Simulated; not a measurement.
# C2H10AlN: single-point calculation

System: C2H10AlN (Al(NHMe2)H3).
Method: RKS wB97M-V/def2-TZVP.

The geometry comes from this level: r2SCAN-D4/def2-SVP.

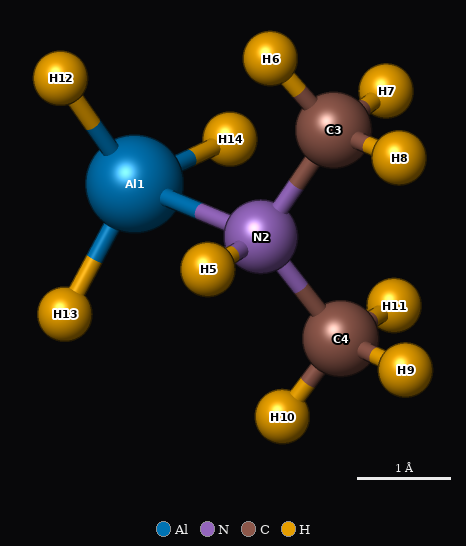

Figure 1. The structure as given in the input (ball-and-stick view, seen at a tilt; atoms are numbered from 1 in the order of the input). Sticks mark near contacts. Bond lengths as drawn: Al–H 1.61 Å, Al–N 2.06 Å, C–H 1.10 Å, C–N 1.47 Å and H–N 1.02 Å.

The input
```yaml
crystal:
  periodic: [false, false, false]
  atoms:
    - {symbol: Al, position_ang: [0.158911, 0.306573, -1.798824]}
    - {symbol: N, position_ang: [0.170561, 0.314113, 0.264843]}
    - {symbol: C, position_ang: [0.957286, -0.808414, 0.806909]}
    - {symbol: C, position_ang: [-1.199518, 0.345931, 0.808160]}
    - {symbol: H, position_ang: [0.638510, 1.188852, 0.522156]}
    - {symbol: H, position_ang: [1.978641, -0.765997, 0.404315]}
    - {symbol: H, position_ang: [0.495149, -1.751445, 0.479351]}
    - {symbol: H, position_ang: [0.989579, -0.786719, 1.909889]}
    - {symbol: H, position_ang: [-1.198460, 0.396209, 1.910660]}
    - {symbol: H, position_ang: [-1.734664, 1.213199, 0.397237]}
    - {symbol: H, position_ang: [-1.724265, -0.566876, 0.489789]}
    - {symbol: H, position_ang: [1.741682, 0.320010, -2.084095]}
    - {symbol: H, position_ang: [-0.648084, 1.671755, -2.067845]}
    - {symbol: H, position_ang: [-0.625318, -1.077170, -2.042535]}
basis:
  gaussian: {orbitals: def2-TZVP, initial_orbitals: start.molden}
hamiltonian: {xc: {name: wB97M-V}}
scf: {omitted_lower_state_checks: [starts]}
output: {orbitals: {seedname: orbitals}}
```

Machine: 4 threads of Arm Neoverse V2, 23 GiB of memory available, shared host.

Run as:
```bash
dft run in.yaml --threads 4 --pin off --events-out ev --progress --plain --max-ram 3916MiB
```

Output
```
Functional definition: wB97M-V
  name "wB97M-V"
  cite "Mardirossian & Head-Gordon, J. Chem. Phys. 144, 214110 (2016) doi:10.1063/1.4952647"
  cite "Becke, J. Chem. Phys. 107, 8554 (1997) doi:10.1063/1.475007"
  cite "Vydrov & Van Voorhis, J. Chem. Phys. 133, 244103 (2010) doi:10.1063/1.3521275"
  # Of w^i u^j: cxij and so on, Table III.
  parameter omega = 0.3/bohr
  parameter cx = 0.15
  parameter cx01 = 1.007
  parameter cx10 = 0.259
  parameter css00 = 0.443
  parameter css04 = -1.437
  parameter css10 = -4.535
  parameter css20 = -3.390
  parameter css43 = 4.278
  parameter cos00 = 1.000
  parameter cos10 = 1.358
  parameter cos20 = 2.924
  parameter cos21 = -8.812
  parameter cos60 = -1.390
  parameter cos61 = 9.142
  parameter b = 6.0
  parameter c = 0.01
  gx(w, u) = 1 - cx + cx01*u + cx10*w
  gss(w, u) = css00 + css04*u^4 + css10*w + css20*w^2 + css43*w^4*u^3
  gos(w, u) = cos00 + cos10*w + (cos20 + cos21*u)*w^2 + (cos60 + cos61*u)*w^6
  exchange = spin_sum(e_x_unif_sr(omega)*gx(b97_w, b97_u_x)) + cx*exact_x_sr(omega) + exact_x_lr(omega)
  correlation = spin_sum(e_c_pw_mod_same_spin*gss(b97_w, b97_u_same))
      + integral(e_c_pw_mod_opposite_spin*gos(b97_w_opposite, b97_u_opposite)) + vv10(b, c)
these checks for a lower state are left out or cut short: starts
1214 factors; their error is unknown
381 factors; integrals over basis functions are off by at most 1.4e-5 eV
mean field evaluation 1: about -10322.7500 eV, gradient 1.1e1 eV
mean field evaluation 2: about -10322.8403 eV, gradient 9.7e-2 eV
mean field evaluation 4: about -10322.8287 eV, gradient 2.6e-4 eV
mean field -10322.82871138 eV, -379.3569580784 hartree, gradient 2.6e-5 eV, S^2 0.000000; 0 other end points of the search recorded, 0 dependent functions left out
reference -10322.82877063 eV, -379.3569602559 hartree; 21, 21 occupied and 169, 169 virtual orbitals, 1214 factors
Total energy: -10322.82877063 eV, -379.3569602559 hartree
Checks for a lower state left out: starts
```

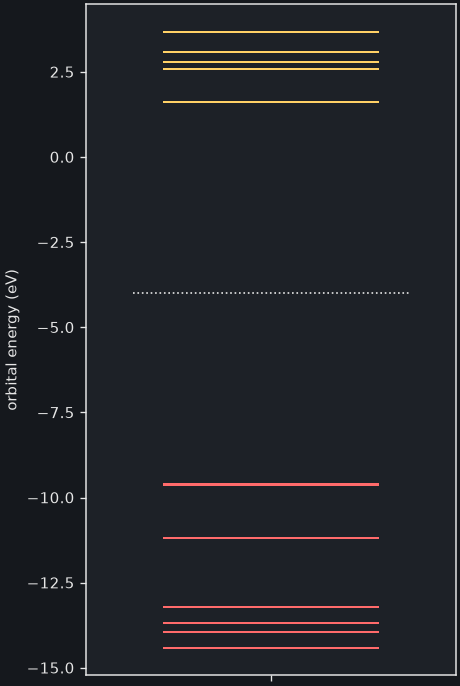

Figure 2. Orbital energies near the frontier; the dotted line parts filled from empty levels, and levels within 0.02 eV of each other stand side by side. Highest filled −9.61 eV, lowest empty 1.61 eV, 11.22 eV apart.

Results in brief

| quantity | value |
| --- | --- |
| outcome | converged |
| total energy | −10322.8288 eV |
| SCF solution under orbital rotations | stable |
| HOMO | −9.61 eV |
| LUMO | 1.61 eV |
| wall time | 6 s (CPU time 22 s) |
| peak memory | 0.52 GiB |
